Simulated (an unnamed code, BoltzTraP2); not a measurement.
**LiF (Griceite): gap and masses at several levels of theory**

Aim: how much do the gap and the masses of LiF (Griceite) depend on the level of theory, and what does each level cost?

Calculated with the unnamed code; DFT LDA, scalar-relativistic, plane waves, PAW, in the first sound run; inputs show where later runs differ.

## 1. Set-up

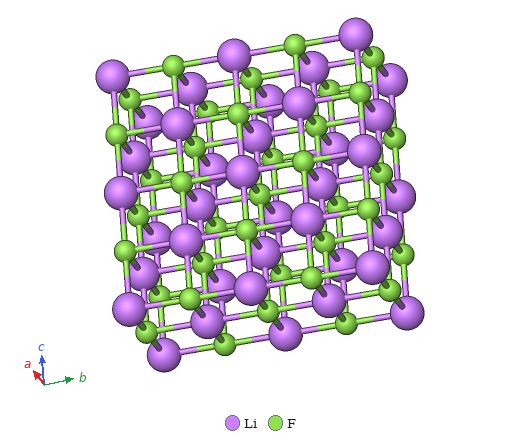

The starting structure, seen from a free direction (lithium purple, fluorine green). 1×2×2 cells are drawn. This picture shows the conventional cell, with its axes. Some periodic images of atoms are drawn too.

## 2. Run at the given cell

The cell keeps its given size, so that the results do not carry the functional's error in volume. Symmetry or small forces leave the ions in place.

input.yaml reads:

```yaml
crystal:
  lattice:
    - [0.0, 2.014, 2.014]
    - [2.014, 0.0, 2.014]
    - [2.014, 2.014, 0.0]
  atoms:
    - { symbol: Li, position: [0.0, 0.0, 0.0] }
    - { symbol: F, position: [0.5, 0.5, 0.5] }
kpoints:
  mp_grid: { grid: [10, 10, 10] }
hamiltonian:
  xc: lda
scf:
  occupations: { method: gaussian, width: 0.02 }
output:
  forces: true
  stress: true
  eigenvalues: true
  populations: true
```

Command:

```bash
$ dft run input.yaml --threads 4 --pin off --max-ram 9216MiB --backend cpu --events-out ev --progress --plain --runs-dir out
```

Numbers of over 12 decimals in the logs are rounded to 6 here.

What it wrote:

```text
Engine: dft, aarch64-unknown-linux-gnu
Pseudopotentials: kind: paw
Pseudopotential: Li, paw, valence charge 3, recommended cutoff 420 eV (normal), Li.paw
Pseudopotential: F, paw, valence charge 7, recommended cutoff 420 eV (normal), F.paw
Functional definition: SPW92
  exchange = slater_x
  correlation = pw_c
Crystal: 2 atoms, lattice volume = 16.338 Å³
Basis set: ecut = 420 eV, 331 PW (Γ)
[...]
k-point 2: bands = ["-39.0955", "-18.8534", "-0.4178", "0.4983", "0.4983", "10.3382", "18.9743", "21.3346", "21.3346"]
  k-point 46: bands = ["-39.0317", "-18.2971", "-1.8759", "-1.2396", "-0.2488", "15.1154", "15.4256", "17.6184", "19.5756"]
--- Löwdin populations: 2 sites ---
  site symbol       q [e]
     0     Li      2.2285
     1      F      7.7075
  spilling = 0.006402 (of n_electrons = 10.000000)
[key lines of the parts left out:]
SCF converged after 6 iterations
Free energy (F): -998.666306 eV
Fermi energy:    5.002493 eV
P = ⅓ Tr σ = -6.4590 GPa (-64.590 kbar)
```

Wall time 0.29 s (4 threads of Arm Neoverse V2, shared host); peak memory 0.25 GiB.

Numbers from this step:

```
free energy                         : -998.6663 eV
pressure                            : -6.459 GPa
energy per atom                     : -499.3332 eV
volume per atom                     : 8.169 Å³
VBM k                               : 0, 0, 0
CBM k                               : 0, 0, 0
gap on the ground-state mesh        : 8.843 eV
direct gap on the ground-state mesh : 8.843 eV
```

At this level the gap is 8.84 eV on the k-mesh of the self-consistent run, which can miss the band edges.

## 3. Curvature at the band edges

Central differences along 13 directions give the curvature at each extremum. Two step lengths are used, which the caption names.

input.yaml, the sections that differ from step 2:

```yaml
scf:
  occupations: { method: gaussian, width: 0.01 }
  n_extra_bands: 8
output:
  eigenvalues: true
  eigenstates:
    kpoints:
      - [0.0, 0.0, 0.0]
      - [0.0, 0.002564304, 0.002564304]
      - [0.002564304, 0.0, 0.002564304]
      - [0.002564304, 0.002564304, 0.0]
      - [0.001813237, 0.001813237, 0.003626474]
      - [-0.001813237, 0.001813237, 0.0]
      - [0.001813237, 0.003626474, 0.001813237]
      - [-0.001813237, 0.0, 0.001813237]
      [... 98 more points cut here ...]
checkpoint:
  read: start.run
  write: ck
  compress: false
  write_wavefunctions: false
  write_every: 100000
# crystal, kpoints, hamiltonian: as in step 2
```

What it wrote:

```text
[...]
Crystal: 2 atoms, lattice volume = 16.338 Å³
Basis set: ecut = 420 eV, 331 PW (Γ)
Bands: 13, of which v1, the nominal top of the filled ones, is band 5 counted from 1 (4 counted from 0)
Symmetry: 48 space group operations
[...]
k-points: 47 of 1000
[...]
--- Band table (eV; the first three rows and the last of 47) ---
  k-point 0: bands = [... 1 lower, -18.9991, 0.5808, 0.5808, 0.5808, 9.4241, 24.0334, 24.0334, 24.0334, ... 4 higher]
  k-point 1: bands = [... 1 lower, -18.9596, 0.2867, 0.5576, 0.5576, 9.7103, 21.4244, 22.8203, 22.8203, ... 4 higher]
  k-point 2: bands = [... 1 lower, -18.8534, -0.4179, 0.4983, 0.4983, 10.3382, 18.9743, 21.3346, 21.3346, ... 4 higher]
  k-point 46: bands = [... 1 lower, -18.2971, -1.8759, -1.2396, -0.2488, 15.1154, 15.4256, 17.6184, 19.5756, ... 4 higher]
[key lines of the parts left out:]
SCF converged after 3 iterations
Free energy (F): -998.666306 eV
Fermi energy:    5.002467 eV
```

The job ended after 0.42 s (4 threads; peak memory 0.24 GiB; 1.1 s of CPU time).

Numbers from this step:

| Property | Result |
| --- | --- |
| gap | 8.841 eV |
| least direct gap at the extrema | 8.843 eV |

Principal masses from central differences at 0.008 and 0.03 1/Å; none where several bands meet, where no mass tensor could be fitted or where the gap at the point is too small for a parabola. Band extrema:

| band | point | k1 | k2 | k3 | valleys in the zone | degeneracy | E - E_VBM (eV) | direct gap there (eV) | m1 (m_e) | m2 (m_e) | m3 (m_e) | DOS mass of one valley (m_e) | conductivity mass (m_e) | non-parabolicity (1/eV) |
| --- | --- | --- | --- | --- | --- | --- | --- | --- | --- | --- | --- | --- | --- | --- |
| conduction | Γ | 0 | 0 | 0 | 1 | 1 | 8.841 | 8.843 | 0.9 | 0.9 | 0.9 | 0.9 | 0.9 | - |
| valence | Γ-K 0.19 | 0 | 0.0705 | -0.0705 | 12 | 1 | 0 | 9.221 | - | - | - | - | - | - |

The refined gap is 8.841 eV, within a few meV of the value on the ground-state mesh.

## 4. Ground state, PBE

This step: DFT PBE, scalar-relativistic, plane waves, PAW (unnamed code).

input.yaml, the sections that differ from step 3:

```yaml
hamiltonian:
  xc: pbe
scf:
  occupations: { method: gaussian, width: 0.01 }
output:
  forces: true
  stress: true
  eigenvalues: true
  populations: true
# crystal, kpoints: as in step 3
# checkpoint: removed
```

What it wrote:

```text
[...]
Crystal: 2 atoms, lattice volume = 16.338 Å³
Basis set: ecut = 420 eV, 331 PW (Γ), exchange–correlation on 40×40×40 points (8 copies of the dense FFT grid, shifted against one another)
Bands: 9, of which v1, the nominal top of the filled ones, is band 5 counted from 1 (4 counted from 0)
Symmetry: 48 space group operations
[...]
k-points: 47 of 1000
[...]
--- Stress (GPa, compression-positive) ---
        2.120493       0.000000      -0.000000
        0.000000       2.120493      -0.000000
        0.000000       0.000000       2.120493
  P = ⅓ Tr σ = 2.1205 GPa (21.205 kbar)
--- Band table (eV; the first three rows and the last of 47) ---
[...]
--- Löwdin populations: 2 sites ---
  site symbol       q [e]
     0     Li      2.2178
     1      F      7.7256
  spilling = 0.005656 (of n_electrons = 10.000000)
[key lines of the parts left out:]
SCF converged after 7 iterations
Free energy (F): -1016.167588 eV
Fermi energy:    5.542485 eV
```

Run time: 0.32 s. Hardware: 4 threads; peak memory 0.25 GiB.

This step gave:

```yaml
free_energy: -1016.1676 eV
pressure: 2.120 GPa
energy_per_atom: -508.0838 eV
gap_on_the_ground_state_mesh: 9.089 eV
direct_gap_on_the_ground_state_mesh: 9.089 eV
```

Against step 2 (now PBE and smearing width 0.01 eV), the gap on the ground-state mesh goes from 8.84 to 9.09 eV.

## 5. Curvature at the band edges, PBE

The geometry of step 3 again, with the functional changed.

input.yaml, the sections that differ from step 4:

```yaml
scf:
  occupations: { method: gaussian, width: 0.01 }
  n_extra_bands: 8
output:
  eigenvalues: true
  eigenstates:
    kpoints:
      - [0.0, 0.0, 0.0]
      - [0.0, 0.002564304, 0.002564304]
      - [0.002564304, 0.0, 0.002564304]
      - [0.002564304, 0.002564304, 0.0]
      - [0.001813237, 0.001813237, 0.003626474]
      - [-0.001813237, 0.001813237, 0.0]
      - [0.001813237, 0.003626474, 0.001813237]
      - [-0.001813237, 0.0, 0.001813237]
      [... 98 more points cut here ...]
checkpoint:
  read: start.run
  write: ck
  compress: false
  write_wavefunctions: false
  write_every: 100000
# crystal, kpoints, hamiltonian: as in step 4
```

Total energies of two functionals don't compare.

What it wrote:

```text
Warning: checkpoint.read: basis.xc_grid differs: saved 2, current 1 (points along each axis for each point of the dense box; where the key is left out runs that use forces, runs that use the stress, dielectric runs by a finite field, finite-displacement phonons, runs of phonons.displacement_patterns under a GGA or a meta-GGA, phonons by method: dfpt, dielectric runs by the response, runs on support functions, runs on [...]
[...]
--- Band table (eV; the first three rows and the last of 47) ---
  k-point 0: bands = [... 1 lower, -18.9696, 0.9979, 0.9979, 0.9979, 10.0868, 24.9530, 24.9530, 24.9530, ... 4 higher]
  k-point 1: bands = [... 1 lower, -18.9310, 0.7104, 0.9751, 0.9751, 10.3800, 22.2914, 23.7119, 23.7119, ... 4 higher]
  k-point 2: bands = [... 1 lower, -18.8275, 0.0212, 0.9169, 0.9169, 11.0345, 19.8263, 22.2240, 22.2240, ... 4 higher]
  k-point 46: bands = [... 1 lower, -18.2981, -1.3723, -0.7583, 0.1841, 15.9411, 16.2642, 18.4471, 20.3408, ... 4 higher]
[key lines of the parts left out:]
SCF converged after 3 iterations
Free energy (F): -1016.167579 eV
Fermi energy:    5.542316 eV
```

The job ended after 0.42 s (4 threads; peak memory 0.24 GiB).

This step gave:

- gap: 9.088 eV
- least direct gap at the extrema: 9.089 eV

Principal masses from central differences at 0.008 and 0.03 1/Å; none where several bands meet, where no mass tensor could be fitted or where the gap at the point is too small for a parabola. Band extrema:

```csv
band,point,k1,k2,k3,valleys in the zone,degeneracy,E - E_VBM (eV),direct gap there (eV),m1 (m_e),m2 (m_e),m3 (m_e),DOS mass of one valley (m_e),conductivity mass (m_e),non-parabolicity (1/eV)
conduction,Γ,0,0,0,1,1,9.088,9.089,0.881,0.881,0.881,0.881,0.881,-
valence,Γ-K 0.13,0,0.0505,-0.0505,12,1,0,9.294,-,-,-,-,-,-
```

The gap goes from 8.84 eV at the first level to 9.09 eV.

## 6. Self-consistent run, PBEsol

The same cell under PBEsol, so that only the level of theory changes.

This step: DFT PBEsol, scalar-relativistic, plane waves, PAW (unnamed code).

input.yaml, the sections that differ from step 5:

```yaml
hamiltonian:
  xc: pbesol
scf:
  occupations: { method: gaussian, width: 0.01 }
output:
  forces: true
  stress: true
  eigenvalues: true
  populations: true
# crystal, kpoints: as in step 5
# checkpoint: removed
```

What it wrote:

```text
[...]
Crystal: 2 atoms, lattice volume = 16.338 Å³
Basis set: ecut = 420 eV, 331 PW (Γ), exchange–correlation on 40×40×40 points (8 copies of the dense FFT grid, shifted against one another)
Bands: 9, of which v1, the nominal top of the filled ones, is band 5 counted from 1 (4 counted from 0)
Symmetry: 48 space group operations
[...]
k-points: 47 of 1000
[...]
--- Stress (GPa, compression-positive) ---
       -1.058357      -0.000000       0.000000
       -0.000000      -1.058357      -0.000000
        0.000000      -0.000000      -1.058357
  P = ⅓ Tr σ = -1.0584 GPa (-10.584 kbar)
--- Band table (eV; the first three rows and the last of 47) ---
[...]
--- Löwdin populations: 2 sites ---
  site symbol       q [e]
     0     Li      2.2234
     1      F      7.7164
  spilling = 0.006013 (of n_electrons = 10.000000)
[key lines of the parts left out:]
SCF converged after 6 iterations
Free energy (F): -1006.555860 eV
Fermi energy:    5.361350 eV
```

Wall time 0.31 s (4 threads); peak memory 0.25 GiB; 0.76 s of CPU time.

This step gave:

* free energy: -1006.5559 eV
* pressure: -1.058 GPa
* energy per atom: -503.2779 eV
* gap on the ground-state mesh: 8.917 eV
* direct gap on the ground-state mesh: 8.917 eV

Against step 4 (now PBEsol), the gap on the ground-state mesh goes from 9.09 to 8.92 eV.

## 7. Effective masses, PBEsol

Against step 5, at the same geometry, the functional changes.

input.yaml, the sections that differ from step 6:

```yaml
scf:
  occupations: { method: gaussian, width: 0.01 }
  n_extra_bands: 8
output:
  eigenvalues: true
  eigenstates:
    kpoints:
      - [0.0, 0.0, 0.0]
      - [0.0, 0.002564304, 0.002564304]
      - [0.002564304, 0.0, 0.002564304]
      - [0.002564304, 0.002564304, 0.0]
      - [0.001813237, 0.001813237, 0.003626474]
      - [-0.001813237, 0.001813237, 0.0]
      - [0.001813237, 0.003626474, 0.001813237]
      - [-0.001813237, 0.0, 0.001813237]
      [... 98 more points cut here ...]
checkpoint:
  read: start.run
  write: ck
  compress: false
  write_wavefunctions: false
  write_every: 100000
# crystal, kpoints, hamiltonian: as in step 6
```

What it wrote:

```text
[...]
Crystal: 2 atoms, lattice volume = 16.338 Å³
Basis set: ecut = 420 eV, 331 PW (Γ)
Bands: 13, of which v1, the nominal top of the filled ones, is band 5 counted from 1 (4 counted from 0)
Symmetry: 48 space group operations
[...]
k-points: 47 of 1000
[...]
--- Band table (eV; the first three rows and the last of 47) ---
  k-point 0: bands = [... 1 lower, -18.9554, 0.9027, 0.9027, 0.9027, 9.8196, 24.7733, 24.7733, 24.7733, ... 4 higher]
  k-point 1: bands = [... 1 lower, -18.9164, 0.6097, 0.8796, 0.8796, 10.1143, 21.9920, 23.4831, 23.4831, ... 4 higher]
  k-point 2: bands = [... 1 lower, -18.8118, -0.0913, 0.8205, 0.8205, 10.7673, 19.5126, 21.9946, 21.9946, ... 4 higher]
  k-point 46: bands = [... 1 lower, -18.2709, -1.5155, -0.8884, 0.0779, 15.6482, 15.9507, 18.2154, 20.1140, ... 4 higher]
[key lines of the parts left out:]
SCF converged after 3 iterations
Free energy (F): -1006.555896 eV
Fermi energy:    5.361193 eV
```

Run time: 0.43 s. Hardware: 4 threads; peak memory 0.24 GiB; 1.1 s of CPU time.

This step gave:

* gap: 8.916 eV
* least direct gap at the extrema: 8.917 eV

Principal masses from central differences at 0.008 and 0.03 1/Å; none where several bands meet, where no mass tensor could be fitted or where the gap at the point is too small for a parabola. Band extrema:

| band | point | k1 | k2 | k3 | valleys in the zone | degeneracy | E - E_VBM (eV) | direct gap there (eV) | m1 (m_e) | m2 (m_e) | m3 (m_e) | DOS mass of one valley (m_e) | conductivity mass (m_e) | non-parabolicity (1/eV) |
| --- | --- | --- | --- | --- | --- | --- | --- | --- | --- | --- | --- | --- | --- | --- |
| conduction | Γ | 0 | 0 | 0 | 1 | 1 | 8.916 | 8.917 | 0.876 | 0.876 | 0.876 | 0.876 | 0.876 | - |
| valence | Γ-K 0.14 | 0 | 0.0508 | -0.0508 | 12 | 1 | 0 | 9.125 | - | - | - | - | - | - |

The gap goes from 8.84 eV at the first level to 8.92 eV.

(Part 1 of 2 ends here.)

[Launcher and loader lines and one remark on files are left out of these logs.]

[Logs are printed without paths, hosts, clocks, repeated set-up lines and the standing remarks that a program may print on its own settings, such as how far it seeks lower states.]

[Hosts, paths, dates, database ids (printed as entryN), source tags and the programs' standing remarks are cut or masked in the printed files.]
